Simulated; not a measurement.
# The two refractive indices of ZnSnO₃

ZnSnO₃ in the trigonal space group R3c; a = 5.351 Å and c = 14.224 Å. The run used LDA, from independent transitions between the bands, on a mesh of 6 × 6 × 6 k-points.

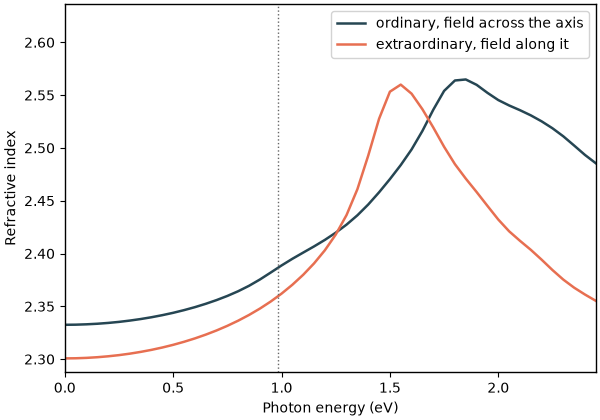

In this calculation the crystal is optically negative below the gap: light polarised along the optic axis sees the lower index, and the difference far below the gap is −0.032. At 0.9 eV, just below the smallest vertical gap on the mesh of 0.98 eV, it is −0.028. The dotted line marks that gap. Local fields are left out. They act differently on the two directions and can change the difference.

Weak waves in the curves can still stem from the k-mesh. Excitons, which would raise the index near the gap, are left out. LDA as a rule gives too small a gap, and with it too large a refractive index. Spin–orbit coupling, sizeable for Sn, isn't included. Whether ZnSnO₃ takes this structure at room conditions isn't tested here.

Measured cost: 38 s on 4 threads of Intel Xeon 6975P-C (Granite Rapids), shared host (SCF and optical response, LDA, ZnSnO3, 10 atoms, k-mesh 5×5×5, cutoff 420 eV, dense mesh 6×6×6).
